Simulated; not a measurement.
# BeGe (triplet): the correlation ladder at distance Ge1–Be2 = 4.095 Å, cc-pVDZ

How much of the correlation energy of BeGe (triplet) does each wave-function method recover here?

Computed with an electronic-structure code, Gaussian basis. Level: cc-pVDZ, core rule «outside noble gas», up to 15 orbitals frozen.

Plan: UHF; CCSD(T) on ROHF; CCSD(T) on UHF; BCCD(T) on ROHF; CISD as a restricted active space (open shells left free, so some higher excitations enter); CCSDT(Q) on ROHF; CCSDT(Q) on UHF; CASSCF and MRCISD+Q, 4 electrons in 4 orbitals; CASSCF and NEVPT2, 4 electrons in 4 orbitals; CASSCF and MRCISD+Q, 6 electrons in 8 orbitals; CASSCF and NEVPT2, 6 electrons in 8 orbitals; Full CI.

22 further runs of the same task are left out: 4 for a known fault of the program, 15 that didn't finish, 3 set aside as unsound or not needed. Runs told in other sessions of the task aren't counted.

## Step 1: What is computed

The geometry derives from a PBE0/def2-TZVP stationary point (not a proven minimum). One bond is set to the value named and the two fragments are kept rigid. No spin-orbit coupling is included. The filled d shell of Ge may be among the frozen orbitals whatever the setting's name suggests.

2 atoms, charge 0, spin multiplicity 3.

Atoms are counted from 1 here; the program's logs count them from 0.

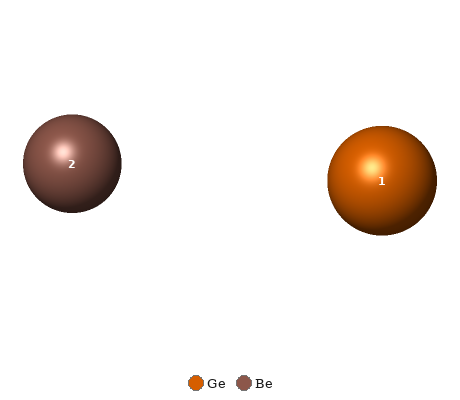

The structure; germanium orange, beryllium brown; atoms are numbered from 1 in the order of the file.

In the tables R marks a restricted open-shell determinant and U an unrestricted one; 'pair' is the active space of 4 electrons in 4 orbitals; 'valence' is the active space of 6 electrons in 8 orbitals; energies count from the table's Hartree-Fock row.

## Step 2: UHF

Contents of in.yaml:

```yaml
crystal:
  periodic: [false, false, false]
  atoms:
    - {symbol: Ge, position_ang: [0.000000, 0.000000, 0.000000]}
    - {symbol: Be, position_ang: [0.000000, 0.000000, 4.095000]}
basis:
  gaussian: {orbitals: cc-pVDZ}
magnetization: {spin_polarized: true, initial_magnetization: 2}
hamiltonian: {xc: hf}
output: {orbitals: {seedname: orbitals}}
```

Launch:

```console
dft run in.yaml --threads 1 --pin off --events-out ev --progress --plain --max-ram 2393MiB
```

The log of the run:

```text
Functional definition: HF
  name "HF"
  cite "Fock, Z. Phys. 61, 126 (1930) doi:10.1007/BF01340294"
  parent pbe
  exchange = exact_x
  correlation = 0
459 factors; integrals over basis functions are off by at most 2.8e-4 eV
mean field evaluation 1: about -56867.8823 eV, gradient 3.8e0 eV
mean field evaluation 2: about -56867.8841 eV, gradient 3.8e0 eV
mean field evaluation 4: about -56868.1147 eV, gradient 2.0e-1 eV
mean field evaluation 8: about -56868.1162 eV, gradient 4.5e-2 eV
mean field evaluation 16: about -56868.1283 eV, gradient 3.1e-1 eV
mean field evaluation 32: about -56866.9836 eV, gradient 8.2e0 eV
mean field evaluation 64: about -56868.1020 eV, gradient 1.5e-1 eV
mean field evaluation 96: about -56868.1158 eV, gradient 7.1e-2 eV
mean field evaluation 128: about -56868.0547 eV, gradient 1.4e-1 eV
mean field evaluation 160: about -56868.1158 eV, gradient 4.0e-2 eV
mean field evaluation 192: about -56868.1171 eV, gradient 9.2e-2 eV
mean field -56868.14092590 eV, -2089.8656324165 hartree, gradient 1.6e-6 eV, S^2 2.199717; 6 other end points of the search recorded, 0 dependent functions left out
reference -56868.14092590 eV, -2089.8656324165 hartree; 19, 17 occupied and 22, 24 virtual orbitals, 459 factors
Total energy: -56868.14092590 eV, -2089.8656324165 hartree
```

Run time: 2 s. Hardware: 1 thread of Arm Neoverse V1, shared host.

From the report: ⟨S²⟩ of the determinant 2.200 (pure triplet: 2.00).

## Step 3: CCSD(T) on ROHF

Contents of in.yaml:

```yaml
crystal:
  periodic: [false, false, false]
  atoms:
    - {symbol: Ge, position_ang: [0.000000, 0.000000, 0.000000]}
    - {symbol: Be, position_ang: [0.000000, 0.000000, 4.095000]}
basis:
  gaussian: {orbitals: cc-pVDZ}
magnetization: {spin_polarized: false, initial_magnetization: 2}
correlation: {method: ccsd_t, electrons: outside_noble_gas}
output: {forces: true}
```

Same command.

The log of the run, cut to the lines that bear on the results:

```text
Functional definition: HF
  name "HF"
  cite "Fock, Z. Phys. 61, 126 (1930) doi:10.1007/BF01340294"
  parent pbe
[...]
459 factors; integrals over basis functions are off by at most 2.8e-4 eV
[...]
mean field -56868.02049633 eV, -2089.8612067113 hartree, gradient 3.5e-6 eV, S^2 2.000000; 12 other end points of the search recorded, 0 dependent functions left out
[...]
determinant -56868.02049633 eV, -2089.8612067113 hartree, with singles and doubles -56870.86356316 eV, -2089.9656874903 hartree
determinant -56867.97513690 eV, -2089.8595397832 hartree, with singles and doubles -56870.82897075 eV, -2089.9644162427 hartree
determinant -56864.96129866 eV, -2089.7487832706 hartree, with singles and doubles -56867.10212519 eV, -2089.8274571944 hartree
determinant -56864.76799743 eV, -2089.7416795816 hartree, with singles and doubles -56866.99860152 eV, -2089.8236527696 hartree
[...]
determinant -56867.97513690 eV, -2089.8595397832 hartree, with singles and doubles -56870.82875342 eV, -2089.9644082558 hartree
15 core orbitals not correlated: weight in the atoms' cores, before any rotation towards them, 1.000 or more for the frozen orbitals, at most 0.000 for the correlated occupied ones
reference -56868.02049633 eV, -2089.8612067113 hartree; 4, 2 occupied and 22, 24 virtual orbitals, 459 factors
second order -1.85068485 eV of doubles, -0.05429467 eV of singles
cycle   1  -2.84250956 eV  change    1.1e-6 eV  update   3.0e-6
[...]
cycle  11  -2.84250939 eV  change    1.0e-8 eV  update   1.8e-8
perturbative correction -0.02775837 eV, -0.0010201014 hartree
[...]
Total energy: -56870.89076409 eV, -2089.9666871061 hartree
Atom 0 at     0.000000     0.000000     0.000000 Å, force    -0.000000    -0.000000     0.066052 eV/Å
Atom 1 at     0.000000     0.000000     4.095000 Å, force     0.000000    -0.000000    -0.066052 eV/Å
Dipole moment:    -0.000000     0.000000     0.074638 e Å
```

It took 7 s on 1 thread of Arm Neoverse V1, shared host.

From the report: correlation -2.8703 eV; T1 0.019; largest double amplitude 0.13.

## Step 4: CCSD(T) on UHF

in.yaml: that of step 3 with these lines changed.

```diff
@@ -7,3 +7,3 @@
   gaussian: {orbitals: cc-pVDZ}
-magnetization: {spin_polarized: false, initial_magnetization: 2}
+magnetization: {spin_polarized: true, initial_magnetization: 2}
 correlation: {method: ccsd_t, electrons: outside_noble_gas}
```

Same command.

The log of the run, cut to the lines that bear on the results:

```text
Functional definition: HF
  name "HF"
  cite "Fock, Z. Phys. 61, 126 (1930) doi:10.1007/BF01340294"
  parent pbe
[...]
459 factors; integrals over basis functions are off by at most 2.8e-4 eV
[...]
mean field -56868.14092590 eV, -2089.8656324165 hartree, gradient 1.9e-6 eV, S^2 2.199718; 29 other end points of the search recorded, 0 dependent functions left out
determinant -56868.14092590 eV, -2089.8656324165 hartree, with singles and doubles -56870.87275177 eV, -2089.9660251653 hartree
determinant -56868.12027209 eV, -2089.8648734028 hartree, with singles and doubles -56870.87353084 eV, -2089.9660537957 hartree
determinant -56868.10500451 eV, -2089.8643123299 hartree, with singles and doubles -56870.83640859 eV, -2089.9646895782 hartree
determinant -56866.20815222 eV, -2089.7946042939 hartree, with singles and doubles -56867.93031527 eV, -2089.8578926186 hartree
[...]
determinant -56868.10500451 eV, -2089.8643123299 hartree, with singles and doubles -56870.83972356 eV, -2089.9648114012 hartree
15 core orbitals not correlated: weight in the atoms' cores, before any rotation towards them, 1.000 or more for the frozen orbitals, at most 0.000 for the correlated occupied ones
reference -56868.12027209 eV, -2089.8648734028 hartree; 4, 2 occupied and 22, 24 virtual orbitals, 459 factors
second order -1.71874828 eV of doubles, -0.00000000 eV of singles
cycle   1  -2.75351101 eV  change    2.2e-6 eV  update   2.8e-6
[...]
cycle   5  -2.75350563 eV  change   -1.1e-8 eV  update   5.6e-9
perturbative correction -0.02605919 eV, -0.0009576574 hartree
[...]
Total energy: -56870.89983690 eV, -2089.9670205255 hartree
Atom 0 at     0.000000     0.000000     0.000000 Å, force    -0.000000    -0.000000     0.065377 eV/Å
Atom 1 at     0.000000     0.000000     4.095000 Å, force     0.000000     0.000000    -0.065377 eV/Å
Dipole moment:     0.000000    -0.000000     0.074672 e Å
```

Run time: 14 s. Hardware: 1 thread of Arm Neoverse V1, shared host.

From the report: ⟨S²⟩ of the determinant 2.143 (pure triplet: 2.00); correlation -2.7796 eV; T1 0.066; largest double amplitude 0.13.

## Step 5: BCCD(T) on ROHF

Contents of in.yaml:

```yaml
crystal:
  periodic: [false, false, false]
  atoms:
    - {symbol: Ge, position_ang: [0.000000, 0.000000, 0.000000]}
    - {symbol: Be, position_ang: [0.000000, 0.000000, 4.095000]}
basis:
  gaussian: {orbitals: cc-pVDZ}
magnetization: {spin_polarized: false, initial_magnetization: 2}
correlation: {method: bccd_t, electrons: outside_noble_gas}
```

Launched as before.

The log of the run, cut to the lines that bear on the results:

```text
Functional definition: HF
  name "HF"
  cite "Fock, Z. Phys. 61, 126 (1930) doi:10.1007/BF01340294"
  parent pbe
[...]
459 factors; integrals over basis functions are off by at most 2.8e-4 eV
[...]
mean field -56868.02049633 eV, -2089.8612067113 hartree, gradient 3.5e-6 eV, S^2 2.000000; 12 other end points of the search recorded, 0 dependent functions left out
[...]
determinant -56868.02049633 eV, -2089.8612067113 hartree, with singles and doubles -56870.86356316 eV, -2089.9656874903 hartree
determinant -56867.97513690 eV, -2089.8595397832 hartree, with singles and doubles -56870.82897075 eV, -2089.9644162427 hartree
determinant -56864.96129866 eV, -2089.7487832706 hartree, with singles and doubles -56867.10212519 eV, -2089.8274571944 hartree
determinant -56864.76799743 eV, -2089.7416795816 hartree, with singles and doubles -56866.99860152 eV, -2089.8236527696 hartree
determinant -56864.69493296 eV, -2089.7389945119 hartree, with singles and doubles -56866.92963489 eV, -2089.8211182929 hartree
determinant -56868.02049633 eV, -2089.8612067113 hartree, with singles and doubles -56870.86300702 eV, -2089.9656670523 hartree
determinant -56867.97513690 eV, -2089.8595397832 hartree, with singles and doubles -56870.82875342 eV, -2089.9644082558 hartree
15 core orbitals not correlated: weight in the atoms' cores, before any rotation towards them, 1.000 or more for the frozen orbitals, at most 0.000 for the correlated occupied ones
reference -56868.02049633 eV, -2089.8612067113 hartree; 4, 2 occupied and 22, 24 virtual orbitals, 459 factors
second order -1.85068485 eV of doubles, -0.05429467 eV of singles
cycle   1  -2.84522718 eV  change   -2.7e-3 eV  update   1.5e-3
[...]
cycle   8  -2.84380717 eV  change   -5.2e-6 eV  update   4.1e-6
perturbative correction -0.02656526 eV, -0.0009762555 hartree
Total energy: -56870.89086877 eV, -2089.9666909528 hartree
```

Run time: 6.5 s. Hardware: 1 thread of Arm Neoverse V1, shared host.

From the report: correlation -2.8704 eV; largest double amplitude 0.13.

## Step 6: CISD as a restricted active space (open shells left free, so some higher excitations enter)

in.yaml: that of step 5 with these lines changed.

```diff
@@ -8,2 +8,2 @@
 magnetization: {spin_polarized: false, initial_magnetization: 2}
-correlation: {method: bccd_t, electrons: outside_noble_gas}
+correlation: {active_space: {ras: {orbitals: [2, 2, 22], electrons: 6, max_holes: 2, max_particles: 2}, fixed_orbitals: true}}
```

Same command.

The log of the run:

```text
Functional definition: HF
  name "HF"
  cite "Fock, Z. Phys. 61, 126 (1930) doi:10.1007/BF01340294"
  parent pbe
  exchange = exact_x
  correlation = 0
459 factors; integrals over basis functions are off by at most 2.8e-4 eV
mean field evaluation 1: about -56867.8123 eV, gradient 3.3e0 eV
mean field evaluation 2: about -56867.8139 eV, gradient 3.3e0 eV
mean field evaluation 4: about -56868.0187 eV, gradient 3.2e-1 eV
mean field evaluation 8: about -56868.0205 eV, gradient 1.1e-4 eV
mean field evaluation 16: about -56867.9748 eV, gradient 1.1e-1 eV
mean field evaluation 32: about -56868.0203 eV, gradient 6.0e-2 eV
mean field evaluation 64: about -56868.0205 eV, gradient 1.9e-2 eV
mean field evaluation 96: about -56868.0196 eV, gradient 1.3e-1 eV
mean field -56868.02049633 eV, -2089.8612067113 hartree, gradient 3.5e-6 eV, S^2 2.000000; 9 other end points of the search recorded, 0 dependent functions left out
reference -56868.02049633 eV, -2089.8612067113 hartree; 19, 17 occupied and 22, 24 virtual orbitals, 459 factors
state -56870.67304873 eV, -2089.9586862140 hartree
Total energy: -56870.67304873 eV, -2089.9586862140 hartree
```

Wall time 2 s (1 thread of Arm Neoverse V1, shared host).

From the report: 5,020 determinants.

## Step 7: CCSDT(Q) on ROHF

in.yaml: that of step 6 with these lines changed.

```diff
@@ -8,2 +8,2 @@
 magnetization: {spin_polarized: false, initial_magnetization: 2}
-correlation: {active_space: {ras: {orbitals: [2, 2, 22], electrons: 6, max_holes: 2, max_particles: 2}, fixed_orbitals: true}}
+correlation: {method: ccsdt_q, electrons: outside_noble_gas}
```

Launched as before.

The log of the run, cut to the lines that bear on the results:

```text
Functional definition: HF
  name "HF"
  cite "Fock, Z. Phys. 61, 126 (1930) doi:10.1007/BF01340294"
  parent pbe
[...]
750 factors; integrals over basis functions are off by at most 1.6e-7 eV
[...]
mean field -56868.02050578 eV, -2089.8612070588 hartree, gradient 1.9e-6 eV, S^2 2.000000; 13 other end points of the search recorded, 0 dependent functions left out
[...]
determinant -56868.02050578 eV, -2089.8612070588 hartree, with singles and doubles -56870.86364436 eV, -2089.9656904744 hartree
determinant -56867.97514348 eV, -2089.8595400250 hartree, with singles and doubles -56870.82904892 eV, -2089.9644191153 hartree
determinant -56864.96140174 eV, -2089.7487870588 hartree, with singles and doubles -56867.10222491 eV, -2089.8274608592 hartree
determinant -56864.92248317 eV, -2089.7473568275 hartree, with singles and doubles -56867.14292016 eV, -2089.8289563820 hartree
[...]
determinant -56864.69505568 eV, -2089.7389990215 hartree, with singles and doubles -56866.92979787 eV, -2089.8211242823 hartree
determinant -56868.02050578 eV, -2089.8612070588 hartree, with singles and doubles -56870.86308804 eV, -2089.9656700300 hartree
determinant -56867.97514348 eV, -2089.8595400250 hartree, with singles and doubles -56870.82883163 eV, -2089.9644111301 hartree
[...]
15 core orbitals not correlated: weight in the atoms' cores, before any rotation towards them, 1.000 or more for the frozen orbitals, at most 0.000 for the correlated occupied ones
reference -56868.02050578 eV, -2089.8612070588 hartree; 4, 2 occupied and 22, 24 virtual orbitals, 750 factors
second order -1.85073646 eV of doubles, -0.05429470 eV of singles
cycle   1  -2.47002354 eV  change   -5.6e-1 eV  update   9.0e-2
[...]
cycle  23  -2.87987367 eV  change    8.9e-8 eV  update   2.9e-7
perturbative correction -0.00118953 eV, -0.0000437143 hartree
Total energy: -56870.90156898 eV, -2089.9670841785 hartree
```

It took 12 s on 1 thread of Arm Neoverse V1, shared host.

From the report: correlation -2.8811 eV; T1 0.019; largest double amplitude 0.13.

## Step 8: CCSDT(Q) on UHF

in.yaml: that of step 7 with these lines changed.

```diff
@@ -7,3 +7,3 @@
   gaussian: {orbitals: cc-pVDZ}
-magnetization: {spin_polarized: false, initial_magnetization: 2}
+magnetization: {spin_polarized: true, initial_magnetization: 2}
 correlation: {method: ccsdt_q, electrons: outside_noble_gas}
```

Launched as before.

The log of the run, cut to the lines that bear on the results:

```text
Functional definition: HF
  name "HF"
  cite "Fock, Z. Phys. 61, 126 (1930) doi:10.1007/BF01340294"
  parent pbe
[...]
750 factors; integrals over basis functions are off by at most 1.6e-7 eV
[...]
mean field -56868.14095533 eV, -2089.8656334981 hartree, gradient 5.9e-6 eV, S^2 2.199791; 28 other end points of the search recorded, 0 dependent functions left out
determinant -56868.14095533 eV, -2089.8656334981 hartree, with singles and doubles -56870.87283135 eV, -2089.9660280899 hartree
determinant -56868.12028808 eV, -2089.8648739904 hartree, with singles and doubles -56870.87361045 eV, -2089.9660567215 hartree
determinant -56868.10502146 eV, -2089.8643129525 hartree, with singles and doubles -56870.83648795 eV, -2089.9646924947 hartree
determinant -56866.20825212 eV, -2089.7946079649 hartree, with singles and doubles -56867.93039460 eV, -2089.8578955340 hartree
[...]
determinant -56868.14095533 eV, -2089.8656334981 hartree, with singles and doubles -56870.87405413 eV, -2089.9660730261 hartree
determinant -56868.12028808 eV, -2089.8648739904 hartree, with singles and doubles -56870.87386561 eV, -2089.9660660983 hartree
determinant -56868.10502146 eV, -2089.8643129525 hartree, with singles and doubles -56870.83980112 eV, -2089.9648142516 hartree
15 core orbitals not correlated: weight in the atoms' cores, before any rotation towards them, 1.000 or more for the frozen orbitals, at most 0.000 for the correlated occupied ones
reference -56868.12028807 eV, -2089.8648739904 hartree; 4, 2 occupied and 22, 24 virtual orbitals, 750 factors
second order -1.71874296 eV of doubles, -0.00000000 eV of singles
cycle   1  -2.25143849 eV  change   -5.3e-1 eV  update   9.2e-2
[...]
cycle  22  -2.78886337 eV  change   -3.0e-8 eV  update   5.3e-7
perturbative correction -0.00120717 eV, -0.0000443626 hartree
Total energy: -56870.91035861 eV, -2089.9674071915 hartree
```

It took 21 s on 1 thread of Arm Neoverse V1, shared host.

From the report: ⟨S²⟩ of the determinant 2.143 (pure triplet: 2.00); correlation -2.7901 eV; T1 0.066; largest double amplitude 0.13.

## Step 9: CASSCF and MRCISD+Q, 4 electrons in 4 orbitals

Contents of in.yaml:

```yaml
crystal:
  periodic: [false, false, false]
  atoms:
    - {symbol: Ge, position_ang: [0.000000, 0.000000, 0.000000]}
    - {symbol: Be, position_ang: [0.000000, 0.000000, 4.095000]}
basis:
  gaussian: {orbitals: cc-pVDZ}
magnetization: {spin_polarized: false, initial_magnetization: 2}
correlation: {method: fic_mrcisd_q, electrons: outside_noble_gas, active_space: {window: {electrons: 4, orbitals: 4}}}
```

Same command.

The log of the run, cut to the lines that bear on the results:

```text
Functional definition: HF
  name "HF"
  cite "Fock, Z. Phys. 61, 126 (1930) doi:10.1007/BF01340294"
  parent pbe
[...]
459 factors; integrals over basis functions are off by at most 2.8e-4 eV
[...]
mean field -56868.02049633 eV, -2089.8612067113 hartree, gradient 3.5e-6 eV, S^2 2.000000; 9 other end points of the search recorded, 0 dependent functions left out
reference -56868.02049633 eV, -2089.8612067113 hartree; 19, 17 occupied and 22, 24 virtual orbitals, 459 factors
state -56868.51313617 eV, -2089.8793108916 hartree
contracted CI cycle   1: correlation 0.00000000 eV, 0.0000000000 hartree, residual 7.84e0 eV
contracted CI cycle   2: correlation -2.03914375 eV, -0.0749371507 hartree, residual 1.65e0 eV
contracted CI cycle   3: correlation -2.18571573 eV, -0.0803235715 hartree, residual 7.10e-1 eV
contracted CI cycle   4: correlation -2.20628152 eV, -0.0810793504 hartree, residual 2.24e-1 eV
[...]
contracted CI cycle   4: correlation -2.37325314 eV, -0.0872154442 hartree, residual 2.01e-1 eV
contracted CI cycle   5: correlation -2.37446473 eV, -0.0872599693 hartree, residual 4.69e-2 eV
contracted CI cycle   6: correlation -2.37454852 eV, -0.0872630487 hartree, residual 1.40e-2 eV
contracted CI cycle   7: correlation -2.37455693 eV, -0.0872633577 hartree, residual 6.17e-3 eV
contracted CI cycle   8: correlation -2.37455824 eV, -0.0872634057 hartree, residual 2.12e-3 eV
contracted CI cycle   9: correlation -2.37455842 eV, -0.0872634122 hartree, residual 8.85e-4 eV
contracted CI cycle  10: correlation -2.37455845 eV, -0.0872634135 hartree, residual 4.22e-4 eV
state -56868.34845219 eV, -2089.8732588669 hartree; corrected -56871.01479055 eV, -2089.9712449943 hartree
state -56868.34845219 eV, -2089.8732588669 hartree; corrected -56871.01479055 eV, -2089.9712449943 hartree
WARN: the results are in doubt because another end's mean lies 0.165 eV lower, and its corrected mean 0.069 eV higher
Total energy: -56871.01479055 eV, -2089.9712449943 hartree
In doubt: another end's mean lies 0.165 eV lower, and its corrected mean 0.069 eV higher
```

Wall time 4.5 s (1 thread of Arm Neoverse V1, shared host).

From the report: 10 determinants; active occupations 1.97, 1.00, 1.00, 0.03. The program marks this result as in doubt; its last lines say why.

## Step 10: CASSCF and NEVPT2, 4 electrons in 4 orbitals

in.yaml: that of step 9 with these lines changed.

```diff
@@ -8,2 +8,2 @@
 magnetization: {spin_polarized: false, initial_magnetization: 2}
-correlation: {method: fic_mrcisd_q, electrons: outside_noble_gas, active_space: {window: {electrons: 4, orbitals: 4}}}
+correlation: {method: sc_nevpt2, electrons: outside_noble_gas, active_space: {window: {electrons: 4, orbitals: 4}}}
```

The command is unchanged.

The log of the run, cut to the lines that bear on the results:

```text
Functional definition: HF
  name "HF"
  cite "Fock, Z. Phys. 61, 126 (1930) doi:10.1007/BF01340294"
  parent pbe
[...]
459 factors; integrals over basis functions are off by at most 2.8e-4 eV
[...]
mean field -56868.02049633 eV, -2089.8612067113 hartree, gradient 3.5e-6 eV, S^2 2.000000; 9 other end points of the search recorded, 0 dependent functions left out
reference -56868.02049633 eV, -2089.8612067113 hartree; 19, 17 occupied and 22, 24 virtual orbitals, 459 factors
state -56868.51313617 eV, -2089.8793108916 hartree
state -56868.51313617 eV, -2089.8793108916 hartree; corrected -56870.01459414 eV, -2089.9344884544 hartree
state -56868.34845219 eV, -2089.8732588669 hartree
state -56868.34845219 eV, -2089.8732588669 hartree; corrected -56870.06437337 eV, -2089.9363178071 hartree
state -56868.34845219 eV, -2089.8732588669 hartree; corrected -56870.06437337 eV, -2089.9363178071 hartree
WARN: the results are in doubt because another end's mean lies 0.165 eV lower, and its corrected mean 0.050 eV higher
Total energy: -56870.06437337 eV, -2089.9363178071 hartree
In doubt: another end's mean lies 0.165 eV lower, and its corrected mean 0.050 eV higher
```

Run time: 4.2 s. Hardware: 1 thread of Arm Neoverse V1, shared host.

From the report: 10 determinants; active occupations 1.97, 1.00, 1.00, 0.03. Mind the lines of doubt at the end of the log.

[end of part 1 of 2]
